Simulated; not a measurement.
# Run report: Mo$_{2}$S$_{4}$O, single-point calculation

System: Mo$_{2}$S$_{4}$O (slab, 7 atoms in the cell).
Method: DFT PBE, scalar-relativistic, plane waves, PAW, PAW set soft_1, spin-polarised.

The structure derives from an entry of the Crystallography Open Database. Figures and captions count atoms from 1; the log counts them from 0 in places.

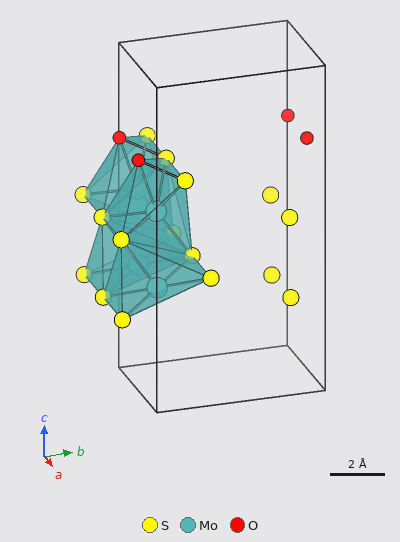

*The structure as given in the input (polyhedral view of the 2 × 1 repeat of the cell, with the vacuum cut short, seen slightly off an axis; polyhedra are completed across the faces of the cell). An atom can appear more than once, as a periodic image.*

Input:
```yaml
crystal:
  lattice:
    - [3.1925845544, 0.0, 0.0]
    - [-1.5962922772, 6.7935280079, 0.0]
    - [0.0, 0.0, 21.7642745314]
  atoms:
    - { symbol: S, position: [0.902891696, 0.805783392, 0.1837874262] }
    - { symbol: Mo, position: [0.5276060385, 0.055212077, 0.2158673382] }
    - { symbol: S, position: [0.1523203809, 0.3046407619, 0.2479472502] }
    - { symbol: S, position: [0.4266283358, 0.8528921034, 0.3049888882] }
    - { symbol: Mo, position: [0.0514810311, 0.1025175806, 0.3307824578] }
    - { symbol: S, position: [0.6065987334, 0.2130360192, 0.4026908647] }
    - { symbol: O, position: [1.3565987334, 0.9630360192, 0.4389888814], spin: 2.0 }
basis:
  ecutwfc: 420
kpoints:
  mp_grid: { grid: [9, 4, 1] }
hamiltonian:
  xc: pbe
  pseudopotentials: { kind: paw, paw: { folder: soft_1 } }
scf:
  occupations: { method: gaussian, width: 0.1 }
output:
  forces: true
  eigenvalues: true
  populations: true
magnetization:
  spin_polarized: true
efield:
  axis: 3
  dipole_correction: true
  ramp_width: 0.04
```

Run on 1 thread of Intel Xeon (Granite Rapids), 32 GiB of memory available, shared host.

Run as:
```bash
dft run input.yaml --threads 1 --pin off --max-ram 3072MiB --backend cpu --events-out ev --progress --plain --runs-dir out
```

Output:
```
Engine: dft, x86_64-unknown-linux-gnu
Pseudopotentials: kind: paw
Pseudopotential: S, paw, valence charge 6, recommended cutoff 420 eV (normal), [file]
Pseudopotential: Mo, paw, valence charge 14, recommended cutoff 420 eV (normal), [file]
Pseudopotential: O, paw, valence charge 6, recommended cutoff 420 eV (normal), [file]
Functional definition: PBE
  parameter kappa = 0.804
  parameter beta = 0.06672455060314922
  exchange = pbe_x(kappa = kappa, mu = beta*pi^2/3)
  correlation = pbe_c(beta = beta)
Crystal: 7 atoms, lattice volume = 472.043 Å³
Basis set: ecut = 420 eV, 9259 PW (Γ), exchange–correlation on 48×96×300 points (8 copies of the dense FFT grid, shifted against one another)
Bands: 37, of which v1, the nominal top of the filled ones, is band 29 counted from 1 (28 counted from 0)
Symmetry: 1 space group operations
k-points: 19 of 36 (time reversal used)
Non-local potential: S, projectors of the file, l = 0: 2, l = 1: 2, l = 2: 1
Non-local potential: Mo, projectors of the file, l = 0: 3, l = 1: 2, l = 2: 2, l = 3: 1
Non-local potential: O, projectors of the file, l = 0: 2, l = 1: 2, l = 2: 1
PAW form: soft (Blöchl's): semilocal exchange-correlation on the pseudo side does not see the compensation charge
PAW one-centre angular grid: S, 110 points (default); XC on 64 Gauss nodes
PAW one-centre angular grid: Mo, 590 points (default); XC on 64 Gauss nodes
PAW one-centre angular grid: O, 110 points (default); XC on 64 Gauss nodes
Initial density: superposition of atomic densities (neutral atoms: chi_scale 0, normalization atom)
Starting moments: Σ|m| = 2 μB on 1 of 7 sites
Initial wavefunctions: pseudopotential atomic-orbital guess
Functional: x = pbe(κ = 0.804, μ = 0.2195149727645171), c = pbe(β = 0.06672455060314922)
SCF iter   1: F=—  HF=-14089.972162 eV  |F-HF|=—  |Δ(HF+E_count)|=         —  Δρ=4.07e-2 (↑2.90e-2 ↓4.07e-2)  dr2=2.16e1  dr2_m=2.61e0  M=0.094 μB ∫|m|=0.370 μB  β_m=0.31  ethr=3.10e-3  p=-0.000 e·Å  D=-1.36e-7 V/Å  ΔV_dip=0.00 eV  dr2_dipole=5.76e-1  V_vac-E_F(+/−)=5.70/5.70 eV  ⟨swp⟩=9.6  Hψ=7978  notcnv=0
Mixer restart at iter 1: flushing history
efield: sawtooth ramp at fractional position 0.7914 (placed from the atoms, in the widest stretch of the axis that holds none; the zero of the levels goes with the place), width 0.0400; the density the first Hamiltonian is built on has a dipole p = -0.000 e·Å; the dipole correction subtracts the counter field D = -1.36e-7 V/Å, which shifts the + side's vacuum level by +0.00 eV against the − side's; the planar-averaged density in the ramp window peaks in size at 8.3e-7 e/Å³
preconditioner: auto → LDOS  [metal: Δε(μ)=0.037 eV  Ē_g=7.756 eV  σ=0.100 eV  W_gap=0.20  n_scr=40 (ndim 8)  ℏωp=10.8 eV  f_vac=0.645  D(μ)=3.09/eV (n_scr^D=12)]
spin=Collinear: LDOS preconditioning applied to the charge; magnetization (m = ρ↑ − ρ↓) channel mixes plain (no charge-response kernel on spin).
SCF iter   2: F=—  HF=-14087.470124 eV  |F-HF|=—  |Δ(HF+E_count)|=    2.50e0  Δρ=2.53e-2 (↑1.89e-2 ↓2.53e-2)  dr2=5.87e0  dr2_m=1.32e0  M=0.093 μB ∫|m|=0.325 μB  β_m=0.46  ethr=3.10e-3  p=-0.060 e·Å  D=-2.29e-2 V/Å  ΔV_dip=0.50 eV  dr2_dipole=2.95e-1  V_vac-E_F(+/−)=5.98/5.48 eV  ⟨swp⟩=3.5  Hψ=3566  notcnv=0  defer=70
density mixer auto → msr1: a metal under ldos (density of states about μ 0.94 of a free-electron gas's, 40 screened modes)
SCF iter   3: F=—  HF=-14086.969253 eV  |F-HF|=—  |Δ(HF+E_count)|=   5.01e-1  Δρ=8.99e-3 (↑8.61e-3 ↓8.99e-3)  dr2=1.67e0  dr2_m=1.94e-1  M=0.063 μB ∫|m|=0.196 μB  β_m=0.70  ethr=3.10e-3  p=-0.147 e·Å  D=-5.63e-2 V/Å  ΔV_dip=1.23 eV  dr2_dipole=3.22e-1  V_vac-E_F(+/−)=6.47/5.25 eV  ⟨swp⟩=3.2  Hψ=2745  notcnv=0  defer=78
SCF iter   4: F=—  HF=-14086.847921 eV  |F-HF|=—  |Δ(HF+E_count)|=   1.21e-1  Δρ=3.64e-3 (↑3.51e-3 ↓3.64e-3)  dr2=3.30e-1  dr2_m=3.35e-2  M=0.092 μB ∫|m|=0.165 μB  β_m=0.85  ethr=2.87e-3  p=-0.207 e·Å  D=-7.92e-2 V/Å  ΔV_dip=1.72 eV  dr2_dipole=6.75e-2  V_vac-E_F(+/−)=6.93/5.21 eV  ⟨swp⟩=1.6  Hψ=1724  notcnv=0  defer=81
SCF iter   5: F=—  HF=-14086.834993 eV  |F-HF|=—  |Δ(HF+E_count)|=   1.29e-2  Δρ=1.40e-3 (↑1.23e-3 ↓1.40e-3)  dr2=9.11e-2  dr2_m=3.87e-4  M=0.120 μB ∫|m|=0.158 μB  β_m=0.77  ethr=5.68e-4  p=-0.239 e·Å  D=-9.15e-2 V/Å  ΔV_dip=1.99 eV  dr2_dipole=2.67e-3  V_vac-E_F(+/−)=7.15/5.16 eV  ⟨swp⟩=2.1  Hψ=1706  notcnv=0  defer=84
SCF iter   6: F=—  HF=-14086.828186 eV  |F-HF|=—  |Δ(HF+E_count)|=   6.81e-3  Δρ=6.45e-4 (↑6.24e-4 ↓6.45e-4)  dr2=2.38e-2  dr2_m=1.21e-4  M=0.126 μB ∫|m|=0.159 μB  β_m=0.86  ethr=1.57e-4  p=-0.239 e·Å  D=-9.17e-2 V/Å  ΔV_dip=2.00 eV  dr2_dipole=1.36e-3  V_vac-E_F(+/−)=7.14/5.15 eV  ⟨swp⟩=1.3  Hψ=1480  notcnv=0  defer=84
SCF iter   7: F=—  HF=-14086.825940 eV  |F-HF|=—  |Δ(HF+E_count)|=   2.25e-3  Δρ=1.72e-4 (↑1.53e-4 ↓1.72e-4)  dr2=1.23e-3  dr2_m=2.49e-5  M=0.137 μB ∫|m|=0.167 μB  β_m=0.81  ethr=4.11e-5  p=-0.241 e·Å  D=-9.23e-2 V/Å  ΔV_dip=2.01 eV  dr2_dipole=3.20e-5  V_vac-E_F(+/−)=7.15/5.14 eV  ⟨swp⟩=2.0  Hψ=1887  notcnv=0  defer=84
SCF iter   8: F=—  HF=-14086.825838 eV  |F-HF|=—  |Δ(HF+E_count)|=   1.01e-4  Δρ=6.40e-5 (↑6.18e-5 ↓6.40e-5)  dr2=1.23e-4  dr2_m=1.33e-6  M=0.136 μB ∫|m|=0.167 μB  β_m=0.81  ethr=2.13e-6  p=-0.240 e·Å  D=-9.21e-2 V/Å  ΔV_dip=2.00 eV  dr2_dipole=1.17e-8  V_vac-E_F(+/−)=7.14/5.14 eV  ⟨swp⟩=2.6  Hψ=2346  notcnv=0  defer=84
SCF iter   9: F=—  HF=-14086.825846 eV  |F-HF|=—  |Δ(HF+E_count)|=   8.01e-6  Δρ=2.76e-5 (↑2.12e-5 ↓2.76e-5)  dr2=2.39e-5  dr2_m=5.27e-7  M=0.136 μB ∫|m|=0.166 μB  β_m=0.79  ethr=2.12e-7  p=-0.240 e·Å  D=-9.21e-2 V/Å  ΔV_dip=2.01 eV  dr2_dipole=9.61e-7  V_vac-E_F(+/−)=7.14/5.14 eV  ⟨swp⟩=2.1  Hψ=2086  notcnv=0  defer=84
SCF iter  10: F=—  HF=-14086.825846 eV  |F-HF|=—  |Δ(HF+E_count)|=   2.46e-9  Δρ=1.16e-5 (↑8.22e-6 ↓1.16e-5)  dr2=2.35e-6  dr2_m=2.51e-7  M=0.135 μB ∫|m|=0.166 μB  β_m=0.84  ethr=4.13e-8  p=-0.240 e·Å  D=-9.22e-2 V/Å  ΔV_dip=2.01 eV  dr2_dipole=2.40e-7  V_vac-E_F(+/−)=7.14/5.13 eV  ⟨swp⟩=2.4  Hψ=2130  notcnv=0  defer=84
SCF iter  11: F=—  HF=-14086.825847 eV  |F-HF|=—  |Δ(HF+E_count)|=   7.04e-7  Δρ=6.11e-6 (↑5.91e-6 ↓6.11e-6)  dr2=1.52e-7  dr2_m=1.25e-7  M=0.134 μB ∫|m|=0.166 μB  β_m=0.89  ethr=4.05e-9  p=-0.241 e·Å  D=-9.22e-2 V/Å  ΔV_dip=2.01 eV  dr2_dipole=2.84e-9  V_vac-E_F(+/−)=7.14/5.13 eV  ⟨swp⟩=2.2  Hψ=2123  notcnv=0  defer=84
SCF iter  12: F=—  HF=-14086.825847 eV  |F-HF|=—  |Δ(HF+E_count)|=   1.92e-7  Δρ=3.25e-6 (↑3.25e-6 ↓3.09e-6)  dr2=5.58e-8  dr2_m=3.46e-8  M=0.134 μB ∫|m|=0.165 μB  β_m=0.94  ethr=2.61e-10  p=-0.241 e·Å  D=-9.22e-2 V/Å  ΔV_dip=2.01 eV  dr2_dipole=8.63e-11  V_vac-E_F(+/−)=7.14/5.13 eV  ⟨swp⟩=3.3  Hψ=3321  notcnv=0  defer=84
SCF iter  13: F=—  HF=-14086.825847 eV  |F-HF|=—  |Δ(HF+E_count)|=   1.33e-7  Δρ=2.04e-6 (↑2.04e-6 ↓1.82e-6)  dr2=1.49e-8  dr2_m=1.40e-8  M=0.133 μB ∫|m|=0.165 μB  β_m=0.97  ethr=9.62e-11  p=-0.240 e·Å  D=-9.22e-2 V/Å  ΔV_dip=2.01 eV  dr2_dipole=2.80e-10  V_vac-E_F(+/−)=7.14/5.13 eV  ⟨swp⟩=2.4  Hψ=2734  notcnv=0  defer=84
SCF iter  14: F=—  HF=-14086.825847 eV  |F-HF|=—  |Δ(HF+E_count)|=   6.30e-8  Δρ=1.38e-6 (↑1.21e-6 ↓1.38e-6)  dr2=9.60e-9  dr2_m=5.89e-9  M=0.133 μB ∫|m|=0.165 μB  β_m=0.98  ethr=2.58e-11  p=-0.240 e·Å  D=-9.22e-2 V/Å  ΔV_dip=2.01 eV  dr2_dipole=4.74e-10  V_vac-E_F(+/−)=7.14/5.13 eV  ⟨swp⟩=3.0  Hψ=3144  notcnv=0  defer=84
SCF iter  15: F=—  HF=-14086.825847 eV  |F-HF|=—  |Δ(HF+E_count)|=   3.38e-8  Δρ=8.94e-7 (↑8.90e-7 ↓8.94e-7)  dr2=2.03e-9  dr2_m=2.99e-9  M=0.132 μB ∫|m|=0.164 μB  β_m=0.99  ethr=1.65e-11  p=-0.240 e·Å  D=-9.22e-2 V/Å  ΔV_dip=2.01 eV  dr2_dipole=7.14e-12  V_vac-E_F(+/−)=7.14/5.13 eV  ⟨swp⟩=3.1  Hψ=3055  notcnv=0  defer=84
SCF iter  16: F=—  HF=-14086.825847 eV  |F-HF|=—  |Δ(HF+E_count)|=   1.12e-8  Δρ=7.13e-7 (↑5.95e-7 ↓7.13e-7)  dr2=1.45e-9  dr2_m=1.62e-9  M=0.132 μB ∫|m|=0.164 μB  β_m=1.00  ethr=3.49e-12  p=-0.240 e·Å  D=-9.22e-2 V/Å  ΔV_dip=2.01 eV  dr2_dipole=4.74e-11  V_vac-E_F(+/−)=7.14/5.13 eV  ⟨swp⟩=3.1  Hψ=3188  notcnv=0  defer=84
SCF iter  17: F=—  HF=-14086.825847 eV  |F-HF|=—  |Δ(HF+E_count)|=   4.12e-9  Δρ=4.74e-7 (↑3.72e-7 ↓4.74e-7)  dr2=1.74e-9  dr2_m=6.40e-10  M=0.132 μB ∫|m|=0.164 μB  β_m=1.00  ethr=2.50e-12  p=-0.240 e·Å  D=-9.22e-2 V/Å  ΔV_dip=2.01 eV  dr2_dipole=2.28e-10  V_vac-E_F(+/−)=7.14/5.13 eV  ⟨swp⟩=3.1  Hψ=3211  notcnv=0  defer=84
SCF iter  18: F=—  HF=-14086.825847 eV  |F-HF|=—  |Δ(HF+E_count)|=  1.62e-10  Δρ=2.06e-7 (↑1.92e-7 ↓2.06e-7)  dr2=3.00e-10  dr2_m=1.36e-10  M=0.132 μB ∫|m|=0.164 μB  β_m=1.00  ethr=2.50e-12  p=-0.240 e·Å  D=-9.22e-2 V/Å  ΔV_dip=2.01 eV  dr2_dipole=4.42e-11  V_vac-E_F(+/−)=7.14/5.13 eV  ⟨swp⟩=2.8  Hψ=2757  notcnv=0  defer=84
SCF iter  19: F=-14086.825847 eV  HF=-14086.825847 eV  |F-HF|=1.04e-10  |Δ(HF+E_count)|=   1.57e-9  Δρ=1.49e-7 (↑1.23e-7 ↓1.49e-7)  dr2=3.40e-10  dr2_m=2.39e-11  M=0.132 μB ∫|m|=0.164 μB  ethr=1.00e-12  p=-0.240 e·Å  D=-9.22e-2 V/Å  ΔV_dip=2.01 eV  dr2_dipole=9.31e-12  V_vac-E_F(+/−)=7.14/5.13 eV  ⟨swp⟩=11.5  Hψ=6095  notcnv=0
SCF 1 converged in 19 iterations: F = -14086.825847 eV  dr2 = 3.40e-10
  greatest PAW one-centre occupation: 0.999 electrons in one spin orbital (limit 2), on the Mo atom at site 4 (counted from 0), in its partial waves of l = 0
```

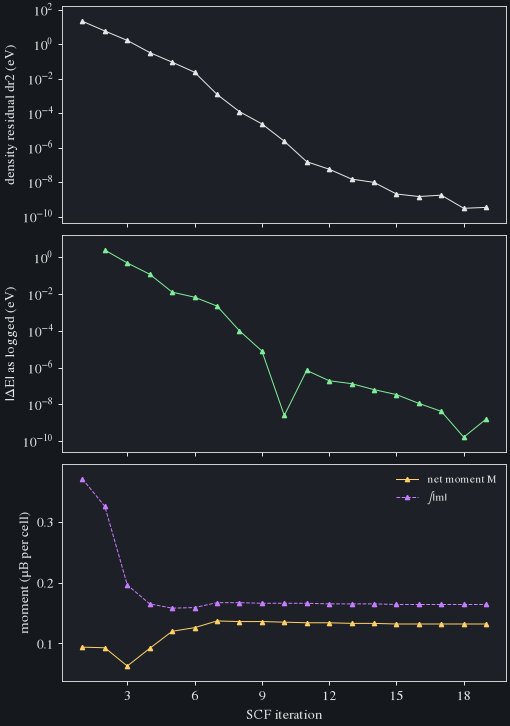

*Convergence of the self-consistent field: density residual dr2, size of the energy change and magnetic moment against the SCF iteration.*

The residual falls almost steadily, with no more than small rises. The net moment stays at 0.1 μB per cell.

```
SCF converged after 19 iterations
Magnetization: 0.1319 μB (29.0660 up, 28.9340 down)
Absolute magnetization: 0.1654 μB (∫|ρ↑−ρ↓|, with the PAW one-centre terms)
Spin contamination: 0.0098 ħ² per cell (⟨S²⟩ above its minimum at these occupations)
Per-site moments (μB) at R_I (Å): [(0.01262340415819597, 1.0025497898903242), (0.0028196703851993774, 0.9806281539282136), (0.005879211332962776, 0.9348151719948322), (0.004833601941596074, 0.9806281539282136), (0.0014069943755469674, 0.9348151719948322), (0.0040529534628318065, 0.7900059677151785), (0.07490199245482851, 0.7900059677151785)]
Free energy (F): -14086.825847 eV
Harris-Foulkes:  -14086.825847 eV  (|F-HF|=1.04e-10)
Internal energy: -14086.798498 eV  (E = F + TS)
E sigma→0 (E₀):  -14086.812173 eV
Entropy (-TS):   -0.027350 eV (-3.907 meV/atom)
Fermi energy:    -2.113464 eV
Dipole field:    D = -0.092189 V/Å  (p = -0.240491 e·Å, saw-weighted, corrected)
Work function:   Φ+ = 7.1413 eV   Φ− = 5.1349 eV
Levels:          The Fermi level and band energies are counted from a zero that moves with the ramp; work functions are not
--- Per-component energies (eV) ---
  E_band       = -1021.064098
  E_kinetic    = 1420.955671
  E_local      = -31211.668251  (includes V_loc(G=0)·N_el)
  E_nonlocal   = 487.578234
  E_hartree    = 14767.010860
  E_xc         = -772.635561
  E_vxc        = -851.994332  (∫ρ·V_xc dr)
  E_paw        = -9018.027108  (= ΣΔE_a)
  E_vpaw       = -398.099761  (= ΣTr[D̂ρ^β])
  E_aug_tail   = 0.000795  (compensation charges beyond the density's cutoff)
  E_efield     = 0.011085  (sawtooth field / dipole correction)
  E_vefield    = -1.857843  (∫n·V_field dr)
  E_ewald      = 10239.975777
  E_smearing   = -0.027350  (= −TS)
  E_closure    = 0.000000  (closes the sum)
  Σ components = -14086.825847   (vs F -14086.825847, Δ=0.00e0)
--- Forces (eV/Å), atoms counted from 1 ---
  atom   1  S      0.00104895     1.20590337    -0.56075103
  atom   2  Mo     0.09758667    -1.92954854     1.73357003
  atom   3  S     -0.03907361     0.95752977    -0.87965681
  atom   4  S     -0.08571297     0.36124255    -0.19874216
  atom   5  Mo     0.28054323    -1.97336513    -0.15186093
  atom   6  S     -0.69952691    -2.49564970     2.74229543
  atom   7  O      0.44513478     3.87389244    -2.68486186
  max |Σ_I F_I| component: 7.33e-6 eV/Å
--- Band table (eV; the first three rows and the last of 38) ---
  k-point 0 ↑: bands = ["-63.5167", "-63.2581", "-37.7304", "-37.5754", "-37.5408", "-37.3733", "-37.3262", "-37.2881", "-19.3219", "-15.9502", "-15.3566", "-14.5439", "-14.1894", "-7.6986", "-7.5389", "-6.6656", "-6.4154", "-6.1100", "-5.7269", "-5.4585", "-5.1616", "-4.3290", "-4.0301", "-3.6822", "-3.5243", "-3.1194", "-2.8762", "-2.4293", "-2.3661", "-2.1512", "-1.8966", "-1.1096", "-0.6588", "0.1817", "0.6905", "1.3484", "1.4862"]
  k-point 1 ↑: bands = ["-63.5167", "-63.2581", "-37.7304", "-37.5754", "-37.5408", "-37.3733", "-37.3262", "-37.2881", "-19.3216", "-15.9169", "-15.3839", "-14.5505", "-14.2050", "-7.7043", "-7.4207", "-6.6737", "-6.3789", "-6.1475", "-5.7258", "-5.4503", "-5.1910", "-4.4868", "-4.0332", "-3.7117", "-3.5469", "-3.0346", "-2.8874", "-2.4048", "-2.3513", "-2.0953", "-1.9090", "-1.1459", "-0.6996", "0.1769", "0.7061", "1.3203", "1.4984"]
  k-point 2 ↑: bands = ["-63.5167", "-63.2581", "-37.7304", "-37.5754", "-37.5408", "-37.3733", "-37.3262", "-37.2881", "-19.3214", "-15.8788", "-15.4165", "-14.5567", "-14.2204", "-7.7228", "-7.2529", "-6.7096", "-6.3126", "-6.2169", "-5.7248", "-5.4424", "-5.2579", "-4.5924", "-4.0328", "-3.7415", "-3.5572", "-2.9858", "-2.8959", "-2.3949", "-2.3336", "-2.0323", "-1.9208", "-1.1705", "-0.7500", "0.1720", "0.6877", "1.3524", "1.5098"]
  k-point 18 ↓: bands = ["-63.4954", "-63.2406", "-37.8327", "-37.6962", "-37.5067", "-37.4618", "-37.3915", "-37.2993", "-18.9813", "-14.9291", "-14.8537", "-14.0163", "-13.7628", "-7.8491", "-7.8177", "-6.9635", "-6.4690", "-6.2218", "-6.1839", "-6.0128", "-5.8007", "-5.2106", "-4.9591", "-4.7493", "-4.1827", "-3.5096", "-3.2537", "-2.5298", "-2.1333", "-1.0116", "-0.5909", "-0.3807", "-0.1953", "0.0365", "0.4806", "1.0284", "2.4162"]
--- Löwdin populations: 7 sites ---
  site symbol       q [e]    m [muB]
     0      S      6.2032     0.0199
     1     Mo     13.5998     0.0020
     2      S      6.0642     0.0086
     3      S      5.9113     0.0068
     4     Mo     13.6244    -0.0014
     5      S      5.6501     0.0070
     6      O      6.4764     0.0896
  spilling = 0.008113 (of n_electrons = 58.000000)
```

File populations.tsv:
```
# site	symbol	l	j	q_up	q_dn
# orbitals = lowdin
# n_electrons = 58.000000
# spilling = 0.008113
0	S	0_3S	-	0.913296	0.913216
0	S	1_3P	-	2.198252	2.178444
1	Mo	0_4S	-	0.983564	0.983560
1	Mo	0_5S	-	0.255024	0.255767
1	Mo	1_4P	-	2.995654	2.995613
1	Mo	2_4D	-	2.566658	2.563973
2	S	0_3S	-	0.875627	0.875661
2	S	1_3P	-	2.160769	2.152175
3	S	0_3S	-	0.885525	0.885621
3	S	1_3P	-	2.073552	2.066650
4	Mo	0_4S	-	0.980510	0.980483
4	Mo	0_5S	-	0.258689	0.258978
4	Mo	1_4P	-	2.994270	2.994181
4	Mo	2_4D	-	2.578064	2.579241
5	S	0_3S	-	0.879186	0.879087
5	S	1_3P	-	1.949359	1.942475
6	O	0_2S	-	0.973065	0.972936
6	O	1_2P	-	2.309912	2.220438
```

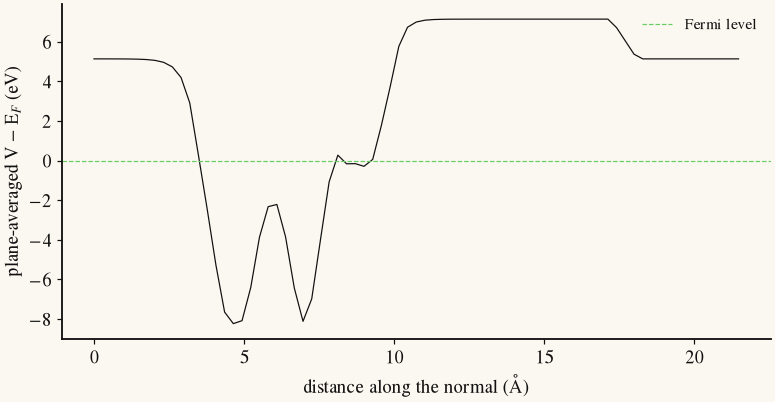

*Plane average of the electrostatic potential energy of an electron across the cell, from the Fermi level.*

The vacuum level lies 7.14 eV above the Fermi level on the upper side and 5.13 eV on the lower.

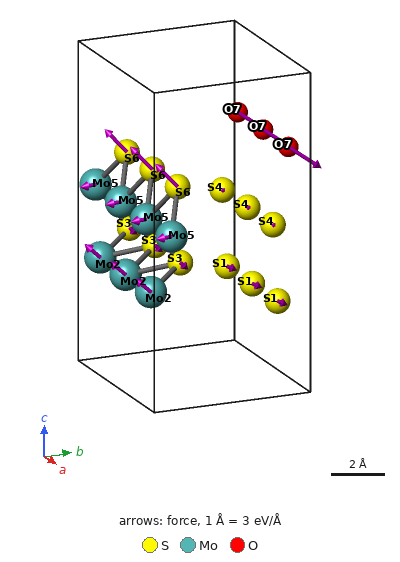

*Forces on the atoms as pink arrows (ball-and-stick view of the 3 × 1 repeat of the cell, with the vacuum cut short, seen slightly off an axis; atoms are numbered from 1 in the order of the input).*

The largest act on O7 (4.73 eV/Å); S6 (3.77 eV/Å); Mo2 (2.60 eV/Å); Mo5 (2.00 eV/Å). The geometry is not a stationary point of this energy.

Results in brief:

```csv
quantity,value
outcome,converged
electrons treated,58
free energy,−14086.8258 eV
"work function, top face",7.14 eV
"work function, bottom face",5.13 eV
Fermi energy,−2.113 eV
gap on the k-point mesh,none (metallic)
net moment of the cell,0.13 μB
integrated absolute moment,0.17 μB
work function (upper face),7.14 eV
largest force (length of the vector),4.734 eV/Å
wall time,67 s
peak memory,0.91 GiB
```
